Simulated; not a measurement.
# KSn (I4_1/acd) as a reference phase

A reference phase for chemical potentials: KSn (I4_1/acd).

Program: an electronic-structure code. Level of theory: plane-wave PAW DFT, PBEsol; relaxation of a reference phase for chemical potentials; PAW set soft_1. Results are calculated unless marked as measured.

### Step 1. Starting point

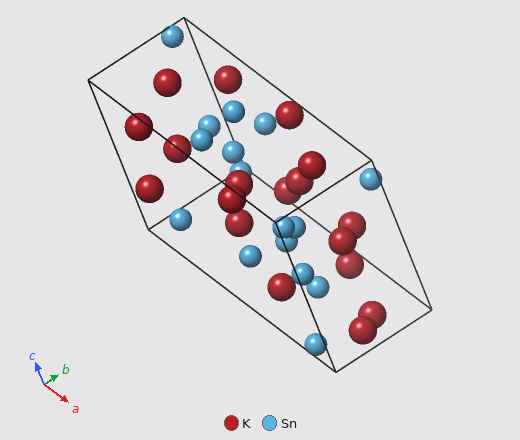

The cell as given, slightly off an axis (potassium red, tin blue). Some periodic images of atoms are drawn too.

### Step 2. Reference phase

Cell and atoms are relaxed together, until forces and stress fall under their thresholds.

Input file pbesol/input.yaml:

```yaml
crystal:
  lattice:
    - [-5.7229337, 5.7229337, 9.3800126]
    - [5.7229337, -5.7229337, 9.3800126]
    - [5.7229337, 5.7229337, -9.3800126]
  atoms:
    - { symbol: K, position: [0.26207468, 0.875, 0.88707468] }
    - { symbol: K, position: [0.625, 0.23792532, 0.11292532] }
    - { symbol: K, position: [0.125, 0.51207468, 0.88707468] }
    - { symbol: K, position: [0.98792532, 0.375, 0.11292532] }
    - { symbol: K, position: [0.48792532, 0.375, 0.61292532] }
    - { symbol: K, position: [0.125, 0.01207468, 0.38707468] }
    - { symbol: K, position: [0.625, 0.73792532, 0.61292532] }
    - { symbol: K, position: [0.76207468, 0.875, 0.38707468] }
    - { symbol: K, position: [0.3725675, 0.3725675, 0.245135] }
    - { symbol: K, position: [0.1225675, 0.3774325, 0.5] }
    - { symbol: K, position: [0.8774325, 0.6225675, 0.5] }
    - { symbol: K, position: [0.1274325, 0.1274325, 0.754865] }
    - { symbol: K, position: [0.3774325, 0.8774325, 0.254865] }
    - { symbol: K, position: [0.6274325, 0.8725675, 1.0] }
    - { symbol: K, position: [0.8725675, 0.6274325, 1.0] }
    - { symbol: K, position: [0.6225675, 0.1225675, 0.745135] }
    - { symbol: Sn, position: [0.50879167, 0.55665654, 0.17703901] }
    - { symbol: Sn, position: [0.30665654, 0.62961753, 0.54786487] }
    - { symbol: Sn, position: [0.08175266, 0.75879167, 0.45213513] }
    - { symbol: Sn, position: [0.74120833, 0.41824734, 0.54786487] }
    - { symbol: Sn, position: [0.87038247, 0.19334346, 0.45213513] }
    - { symbol: Sn, position: [0.16824734, 0.12038247, 0.17703901] }
    - { symbol: Sn, position: [0.94334346, 0.99120833, 0.82296099] }
    - { symbol: Sn, position: [0.37961753, 0.33175266, 0.82296099] }
    - { symbol: Sn, position: [0.24120833, 0.69334346, 0.32296099] }
    - { symbol: Sn, position: [0.44334346, 0.62038247, 0.95213513] }
    - { symbol: Sn, position: [0.66824734, 0.49120833, 0.04786487] }
    - { symbol: Sn, position: [0.00879167, 0.83175266, 0.95213513] }
    - { symbol: Sn, position: [0.87961753, 0.05665654, 0.04786487] }
    - { symbol: Sn, position: [0.58175266, 0.12961753, 0.32296099] }
    - { symbol: Sn, position: [0.80665654, 0.25879167, 0.67703901] }
    - { symbol: Sn, position: [0.37038247, 0.91824734, 0.67703901] }
basis:
  ecutwfc: 420
  xc_grid: 2
hamiltonian:
  xc: pbesol
  pseudopotentials: { kind: paw, paw: { folder: soft_1 }, xc_functional: pbe }
kpoints:
  mp_grid: { grid: [4, 4, 4] }
scf:
  occupations: { method: fermi_dirac, width: 0.01 }
  max_iter: 150
output:
  forces: true
  stress: true
relax:
  f_tol: 0.01
  max_steps: 60
  cell: {}
checkpoint:
  write: "../pbesol.run"
  compress: false
  write_wavefunctions: false
  write_every: 100000
```

The run is started by

```console
dft run input.yaml --threads 4 --pin off --max-ram 7536MiB --backend cpu --events-out ev --progress --plain --runs-dir out
```

Numbers of over 12 decimals in the logs are rounded to 6 here.

The program printed:

```text
[... repeated set-up lines and file paths are left out, and long positions are rounded to six places ...]
Engine: dft, aarch64-unknown-linux-gnu
Pseudopotentials: kind: paw
Pseudopotential: K, paw, valence charge 9, recommended cutoff 420 eV (normal), soft_1/K.paw
Pseudopotential: Sn, paw, valence charge 14, recommended cutoff 420 eV (normal), soft_1/Sn.paw
Functional definition: PBEsol
  exchange = pbesol_x
  correlation = pbesol_c
Crystal: 32 atoms, lattice volume = 1228.856 Å³
Basis set: ecut = 420 eV, 23959 PW (Γ), exchange–correlation on 180×180×180 points (8 copies of the dense FFT grid, shifted against one another)
Bands: 221, of which v1, the nominal top of the filled ones, is band 184 counted from 1 (183 counted from 0)
Symmetry: 16 space group operations
Space group: I41/acd (ITA 142), of the structure as read, at distance tolerance 1.1e-4 Å
k-points: 13 of 64
Non-local potential: K, projectors of the file, l = 0: 3, l = 1: 2, l = 2: 2
Non-local potential: Sn, projectors of the file, l = 0: 2, l = 1: 2, l = 2: 2, l = 3: 1
PAW form: soft (Blöchl's): semilocal exchange-correlation on the pseudo side does not see the compensation charge
PAW frozen core: K, regenerated for the run's functional, and the local potential with it (the file was generated under x = pbe(κ = 0.804, μ = 0.219515), c = pbe(β = 0.066725))
PAW frozen core: Sn, regenerated for the run's functional, and the local potential with it (the file was generated under x = pbe(κ = 0.804, μ = 0.219515), c = pbe(β = 0.066725))
PAW one-centre angular grid: K, 110 points (default); XC on 64 Gauss nodes
PAW one-centre angular grid: Sn, 590 points (default); XC on 64 Gauss nodes
Initial density: superposition of atomic densities (chi_scale 0.1, normalization cell, long waves kept (reshape's long-wave potential 0.02 eV rms))
Initial wavefunctions: pseudopotential atomic-orbital guess
Functional: x = pbesol(κ = 0.804, μ = 0.123457), c = pbesol(β = 0.046)
SCF iter   1: F=—  HF=-119473.465631 eV  |F-HF|=—  |Δ(HF+E_count)|=         —  Δρ=3.10e-2  dr2=2.93e1  ethr=3.10e-3  ⟨swp⟩=7.3  Hψ=11528  notcnv=0  defer=196
preconditioner: auto → Resta (q_TF=auto, 2.232 Å⁻¹)  ε∞=2.4  [insulator: Δε(μ)=0.400 eV  Ē_g=16.322 eV  σ=0.010 eV  W_gap=1.00  n_scr=238 (ndim 8)  ℏωp=19.4 eV  f_vac=0.000  D(μ)=0.00/eV (n_scr^D=0)  ε∞_Penn≈2.4]
SCF iter   2: F=—  HF=-119464.027954 eV  |F-HF|=—  |Δ(HF+E_count)|=    9.44e0  Δρ=1.01e-2  dr2=1.79e0  ethr=3.10e-3  ⟨swp⟩=4.2  Hψ=5775  notcnv=0  defer=395
SCF iter   3: F=—  HF=-119463.595535 eV  |F-HF|=—  |Δ(HF+E_count)|=   4.32e-1  Δρ=4.75e-3  dr2=3.64e-1  ethr=4.85e-4  ⟨swp⟩=3.8  Hψ=5365  notcnv=0  defer=395
SCF iter   4: F=—  HF=-119463.579140 eV  |F-HF|=—  |Δ(HF+E_count)|=   1.64e-2  Δρ=8.62e-4  dr2=2.09e-2  ethr=9.89e-5  ⟨swp⟩=3.0  Hψ=3102  notcnv=0  defer=395
SCF iter   5: F=—  HF=-119463.586481 eV  |F-HF|=—  |Δ(HF+E_count)|=   7.34e-3  Δρ=2.47e-4  dr2=1.46e-3  ethr=5.69e-6  ⟨swp⟩=2.2  Hψ=3713  notcnv=0  defer=395
SCF iter   6: F=—  HF=-119463.587227 eV  |F-HF|=—  |Δ(HF+E_count)|=   7.45e-4  Δρ=9.00e-5  dr2=1.29e-4  ethr=3.97e-7  ⟨swp⟩=2.0  Hψ=4738  notcnv=0  defer=395
SCF iter   7: F=—  HF=-119463.587237 eV  |F-HF|=—  |Δ(HF+E_count)|=   1.01e-5  Δρ=2.01e-5  dr2=7.49e-6  ethr=3.49e-8  ⟨swp⟩=2.0  Hψ=4662  notcnv=0  defer=395
SCF iter   8: F=—  HF=-119463.587970 eV  |F-HF|=—  |Δ(HF+E_count)|=   7.33e-4  Δρ=4.51e-6  dr2=3.53e-7  ethr=2.04e-9  ⟨swp⟩=2.0  Hψ=4017  notcnv=0  defer=395
SCF iter   9: F=-119463.587970 eV  HF=-119463.587970 eV  |F-HF|=1.66e-9  |Δ(HF+E_count)|=   1.98e-7  Δρ=1.22e-6  dr2=2.12e-8  ethr=2.72e-11  ⟨swp⟩=5.0  Hψ=8737  notcnv=0
SCF 1 converged in 9 iterations: F = -119463.587970 eV  dr2 = 2.12e-8
  greatest PAW one-centre occupation: 0.991 electrons in one spin orbital (limit 2), on the Sn atom at site 26 (counted from 0), in its partial waves of l = 2
relax step   1: F+E_penalty+E_count = -119463.58796990 eV  Δ(F+E_penalty+E_count) = +0.000e0 eV  max|allowed force component| = 4.766e-2 eV/Å  Δτ_max = 0.0000 Å  P = -0.522 GPa  Ω = 1228.856 Å³  (9 SCF iters, dr2 threshold 1.00e-7 eV, accepted)
[... the SCF cycles and remarks between the steps are left out from here to the last step ...]
relax step   2: F+E_penalty+E_count = -119463.65959739 eV  Δ(F+E_penalty+E_count) = -7.163e-2 eV  max|allowed force component| = 1.014e-2 eV/Å  Δτ_max = 0.0150 Å  P = -0.324 GPa  Ω = 1205.749 Å³  energy of the carried Pulay correction = +5.560e-4 eV  (6 SCF iters, dr2 threshold 7.20e-7 eV, accepted)
relax step   3: F+E_penalty+E_count = -119463.68991741 eV  Δ(F+E_penalty+E_count) = -3.032e-2 eV  max|allowed force component| = 1.832e-2 eV/Å  Δτ_max = 0.0170 Å  P = +0.067 GPa  Ω = 1175.049 Å³  energy of the carried Pulay correction = +1.311e-3 eV  (6 SCF iters, dr2 threshold 2.70e-7 eV, accepted)
relax step   4: F+E_penalty+E_count = -119463.69068580 eV  Δ(F+E_penalty+E_count) = -7.684e-4 eV  max|allowed force component| = 5.474e-3 eV/Å  Δτ_max = 0.0023 Å  P = -0.008 GPa  Ω = 1178.151 Å³  energy of the carried Pulay correction = +1.234e-3 eV  (5 SCF iters, dr2 threshold 2.10e-8 eV, accepted)
Initial wavefunctions: pseudopotential atomic-orbital guess (no wavefunctions were taken with the density)
iter 1 solved again at ethr=2.41e-7 eV; its pass at ethr=3.10e-3 eV (dr2=8.87e-4 eV) is discarded
SCF iter   1: F=—  HF=-119463.688852 eV  |F-HF|=—  |Δ(HF+E_count)|=         —  Δρ=2.12e-5  dr2=1.80e-6  ethr=2.41e-7  ⟨swp⟩=6.9  Hψ=19765  notcnv=0
SCF iter   2: F=—  HF=-119463.689540 eV  |F-HF|=—  |Δ(HF+E_count)|=   6.88e-4  Δρ=9.21e-6  dr2=2.35e-7  ethr=4.90e-10  ⟨swp⟩=2.8  Hψ=5516  notcnv=0
SCF iter   3: F=—  HF=-119463.689540 eV  |F-HF|=—  |Δ(HF+E_count)|=   1.25e-7  Δρ=2.49e-6  dr2=2.06e-8  ethr=6.40e-11  ⟨swp⟩=2.2  Hψ=4974  notcnv=0
SCF iter   4: F=—  HF=-119463.689540 eV  |F-HF|=—  |Δ(HF+E_count)|=   1.13e-8  Δρ=1.97e-7  dr2=6.84e-10  ethr=5.61e-12  ⟨swp⟩=2.0  Hψ=5057  notcnv=0
SCF iter   5: F=-119463.689540 eV  HF=-119463.689540 eV  |F-HF|=8.73e-11  |Δ(HF+E_count)|=  1.16e-10  Δρ=8.23e-8  dr2=1.13e-10  ethr=1.00e-12  ⟨swp⟩=5.0  Hψ=8301  notcnv=0
SCF 5 converged in 5 iterations: F = -119463.689540 eV  dr2 = 1.13e-10
relax step   5: F+E_penalty+E_count = -119463.68954005 eV  Δ(F+E_penalty+E_count) = +1.146e-3 eV  max|allowed force component| = 5.450e-3 eV/Å  Δτ_max = 0.0000 Å  P = -0.008 GPa  Ω = 1178.151 Å³  stress off target by 1.06e-2 GPa  SCF on the basis re-selected at this cell (its energy is not comparable with the rows above)  (5 SCF iters)
basis re-selected at this cell: Δ(F+E_penalty+E_count) = +1.146e-3 eV, ΔP = -0.000 GPa vs the last step (what re-selecting the basis moved, of the pressure what is left beyond the Pulay correction that the steps carried, after the strain that the cell walked [...]
SCF converged after 5 iterations
Free energy (F): -119463.689540 eV
Harris-Foulkes:  -119463.689540 eV  (|F-HF|=8.73e-11)
Internal energy: -119463.689540 eV  (E = F + TS)
E sigma→0 (E₀):  -119463.689540 eV
Fermi energy:    6.010142 eV
--- Per-component energies (eV) ---
  E_band       = -3860.865082
  E_kinetic    = 6758.639958
  E_local      = -33342.833140  (includes V_loc(G=0)·N_el)
  E_nonlocal   = 2569.007375
  E_hartree    = 14857.306988
  E_xc         = -4130.163334
  E_vxc        = -3906.775704  (∫ρ·V_xc dr)
  E_paw        = -80924.788060  (= ΣΔE_a)
  E_vpaw       = -5653.523118  (= ΣTr[D̂ρ^β])
  E_aug_tail   = 0.004640  (compensation charges beyond the density's cutoff)
  E_ewald      = -25257.147565
  E_core_change = 6.283597  (= ΣΔE_core)
  E_smearing   = -0.000000  (= −TS)
  E_closure    = -0.000000  (closes the sum)
  Σ components = -119463.689540   (vs F -119463.689540, Δ=0.00e0)
--- Forces (eV/Å), atoms counted from 1 ---
  atom   1  K      0.00000000    -0.00065075    -0.00000000
  atom   2  K      0.00065075     0.00000000     0.00000000
  atom   3  K     -0.00065075    -0.00000000     0.00000000
  atom   4  K      0.00000000     0.00065075    -0.00000000
  atom   5  K     -0.00000000     0.00065075     0.00000000
  atom   6  K     -0.00065075     0.00000000    -0.00000000
  atom   7  K      0.00065075     0.00000000    -0.00000000
  atom   8  K     -0.00000000    -0.00065075     0.00000000
  atom   9  K     -0.00120192    -0.00120192     0.00000000
  atom  10  K      0.00120192    -0.00120192    -0.00000000
  atom  11  K     -0.00120192     0.00120192     0.00000000
  atom  12  K      0.00120192     0.00120192    -0.00000000
  atom  13  K      0.00120192     0.00120192     0.00000000
  atom  14  K     -0.00120192     0.00120192     0.00000000
  atom  15  K      0.00120192    -0.00120192    -0.00000000
  atom  16  K     -0.00120192    -0.00120192     0.00000000
  atom  17  Sn    -0.00456793    -0.00348616     0.00544960
  atom  18  Sn     0.00348616    -0.00456793     0.00544960
  atom  19  Sn    -0.00348616     0.00456793     0.00544960
  atom  20  Sn    -0.00456793     0.00348616    -0.00544960
  atom  21  Sn     0.00456793    -0.00348616    -0.00544960
  atom  22  Sn    -0.00348616    -0.00456793    -0.00544960
  atom  23  Sn     0.00348616     0.00456793    -0.00544960
  atom  24  Sn     0.00456793     0.00348616     0.00544960
  atom  25  Sn     0.00456793     0.00348616    -0.00544960
  atom  26  Sn    -0.00348616     0.00456793    -0.00544960
  atom  27  Sn     0.00348616    -0.00456793    -0.00544960
  atom  28  Sn     0.00456793    -0.00348616     0.00544960
  atom  29  Sn    -0.00456793     0.00348616     0.00544960
  atom  30  Sn     0.00348616     0.00456793     0.00544960
  atom  31  Sn    -0.00348616    -0.00456793     0.00544960
  atom  32  Sn    -0.00456793    -0.00348616    -0.00544960
  max |Σ_I F_I| component: 6.94e-18 eV/Å
--- Stress (GPa, compression-positive) ---
       -0.010647      -0.000000      -0.000000
       -0.000000      -0.010647       0.000000
       -0.000000      -0.000000      -0.004191
  P = ⅓ Tr σ = -0.0085 GPa (-0.085 kbar)
--- Relaxed structure (4 steps of the walk, 4 accepted, 1 SCFs on fresh bases) ---
  F+E_penalty+E_count = -119463.68954005 eV   max|allowed force component| = 5.450e-3 eV/Å   (the final SCF, on the basis selected at the relaxed cell)
  cell:  # Å, volume = 1178.1507 Å³
    - [-5.639975, 5.639975, 9.259477]
    - [5.639975, -5.639975, 9.259477]
    - [5.639975, 5.639975, -9.259477]
  atoms:
    - { symbol: K, position: [0.260300, 0.875000, 0.885300] }
    - { symbol: K, position: [0.625, 0.239700, 0.114700] }
    - { symbol: K, position: [0.125000, 0.510300, 0.885300] }
    - { symbol: K, position: [0.989700, 0.375000, 0.114700] }
    - { symbol: K, position: [0.489700, 0.375, 0.614700] }
    - { symbol: K, position: [0.125000, 0.010300, 0.385300] }
    - { symbol: K, position: [0.625, 0.739700, 0.614700] }
    - { symbol: K, position: [0.760300, 0.875000, 0.385300] }
    - { symbol: K, position: [0.373016, 0.373016, 0.246031] }
    - { symbol: K, position: [0.123016, 0.376984, 0.500000] }
    - { symbol: K, position: [0.876984, 0.623016, 0.500000] }
    - { symbol: K, position: [0.126984, 0.126984, 0.753969] }
    - { symbol: K, position: [0.376984, 0.876984, 0.253969] }
    - { symbol: K, position: [0.626984, 0.873016, 1.0] }
    - { symbol: K, position: [0.873016, 0.626984, 1.0] }
    - { symbol: K, position: [0.623016, 0.123016, 0.746031] }
    - { symbol: Sn, position: [0.507292, 0.557877, 0.178684] }
    - { symbol: Sn, position: [0.307877, 0.629193, 0.550584] }
    - { symbol: Sn, position: [0.078608, 0.757292, 0.449416] }
    - { symbol: Sn, position: [0.742708, 0.421392, 0.550584] }
    - { symbol: Sn, position: [0.870807, 0.192123, 0.449416] }
    - { symbol: Sn, position: [0.171392, 0.120807, 0.178684] }
    - { symbol: Sn, position: [0.942123, 0.992708, 0.821316] }
    - { symbol: Sn, position: [0.379193, 0.328608, 0.821316] }
    - { symbol: Sn, position: [0.242708, 0.692123, 0.321316] }
    - { symbol: Sn, position: [0.442123, 0.620807, 0.949416] }
    - { symbol: Sn, position: [0.671392, 0.492708, 0.050584] }
    - { symbol: Sn, position: [0.007292, 0.828608, 0.949416] }
    - { symbol: Sn, position: [0.879193, 0.057877, 0.050584] }
    - { symbol: Sn, position: [0.578608, 0.129193, 0.321316] }
    - { symbol: Sn, position: [0.807877, 0.257292, 0.678684] }
    - { symbol: Sn, position: [0.370807, 0.921392, 0.678684] }
```

Run time: 5.1 min. Hardware: 4 threads of Arm Neoverse V2, shared host; peak memory 6.1 GiB; 20 min of CPU time.

Step by step:

```csv
step,energy less that of the first step (eV),largest force component (eV/Å),pressure (GPa),volume (Å³)
1,0.0000,0.0477,-0.52,1228.86
2,-0.0716,0.0101,-0.32,1205.75
3,-0.1019,0.0183,0.07,1175.05
4,-0.1027,0.0055,-0.01,1178.15
5*,-0.1016,0.0054,-0.01,1178.15
```

Relaxation steps marked * repeat the geometry before them on a plane-wave basis chosen anew for their cell, so energy and pressure can jump there.

Forces are held to the 16 operations that the run works with; a distortion that breaks them can't arise in this run.

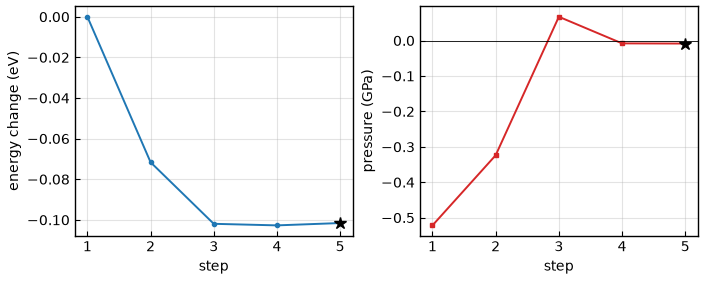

Energy and pressure along the relaxation. Stars mark steps on a basis chosen anew.

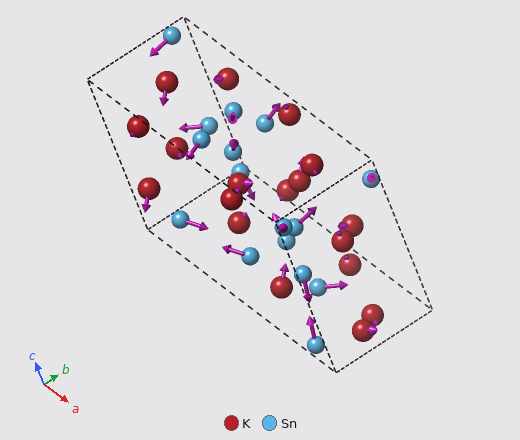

Displacements in the relaxation, exaggerated, measured against the changing cell; the longest in the cell stands for 0.03 Å. Some periodic images of atoms are drawn too.

```csv
"conventional cell, symmetrised",before,after,change
a (Å),11.446,11.280,-1.4 %
b (Å),11.446,11.280,-1.4 %
c (Å),18.760,18.519,-1.3 %
volume (Å³/atom),38.40,36.82,-4.1 %
```

The atoms that moved most (Å, as changes of fractional coordinates times the final cell):

```csv
atom,dx,dy,dz,length
Sn18,0.006,0.025,-0.018,0.031
Sn31,-0.006,0.025,-0.018,0.031
Sn17,0.025,-0.006,-0.018,0.031
Sn26,-0.006,-0.025,0.018,0.031
Sn25,-0.025,0.006,0.018,0.031
Sn22,-0.006,0.025,0.018,0.031
Sn29,0.025,0.006,-0.018,0.031
Sn30,0.006,-0.025,-0.018,0.031
```

The relaxed structure:

```xyz
32
Lattice="-5.6400 5.6400 9.2595 5.6400 -5.6400 9.2595 5.6400 5.6400 -9.2595" Properties=species:S:1:pos:R:3 pbc="T T T"
K     8.4600    1.5262    2.3149
K    -1.5262    2.8200    6.9446
K     7.1662    2.8200   -2.3149
K    -2.8200    4.1138   11.5743
K     2.8200    4.1138    2.3149
K     1.5262    2.8200   -2.3149
K     4.1138    2.8200    6.9446
K     2.8200    1.5262   11.5743
K     1.3876    1.3876    4.6297
K     4.2524    1.3876    0.0000
K     1.3876    4.2524    9.2595
K     4.2524    4.2524   -4.6297
K     4.2524   -1.3876    9.2595
K     7.0276    4.2524    4.6297
K     4.2524    7.0276    4.6297
K     1.3876    7.0276    0.0000
Sn    1.2931    0.7225    8.2084
Sn    4.9175    1.2931    3.5787
Sn    6.3625   -1.2931    3.5787
Sn    1.2931    4.9175    5.6808
Sn   -1.2931    6.3625    5.6808
Sn    0.7225    1.2931    1.0511
Sn    4.9175    4.3469   10.3106
Sn    4.3469    4.9175   -1.0511
Sn    4.3469   -0.7225    5.6808
Sn    6.3625    4.3469    1.0511
Sn   -0.7225    1.2931   10.3106
Sn    9.9869    0.7225   -1.0511
Sn   -4.3469    4.9175    8.2084
Sn   -0.7225    4.3469    3.5787
Sn    0.7225    6.9330    3.5787
Sn    6.9330    0.7225    5.6808
```

This step gave:

```yaml
energy_per_atom_on_the_program_s_zero: -3733.2403 eV
```

The relaxation ends with a largest force component of 0.0054 eV/Å and a pressure of -0.01 GPa.

### Step 3. Summary of results

| Quantity | Value |
| --- | --- |
| formation energy from K (bcc) and Sn (alpha-Sn (diamond)) | -0.314 eV/atom |
| volume per atom, start and end | 38.40 and 36.82 Å³ |
| cell vectors at the end, lengths | 12.221, 12.221, 12.221 Å |

**Reading.** The cell shrank by 4.1 % in volume. First to last step the energy falls by 0.102 eV, across changes of basis; the largest move, 0.031 Å, is that of Sn18 and 15 other atoms alike. The energy per atom is on the program's own zero and has a meaning only in differences between runs alike.

[Logs are printed without paths, hosts, clocks, repeated set-up lines and the standing remarks that a program may print on its own settings, such as how far it seeks lower states.]

[Elemental Th, Pa, Ac and Ra were run at their measured lattice, without relaxation.]

[Hosts, paths, dates, database ids (printed as entryN), source tags and the programs' standing remarks are cut or masked in the printed files.]
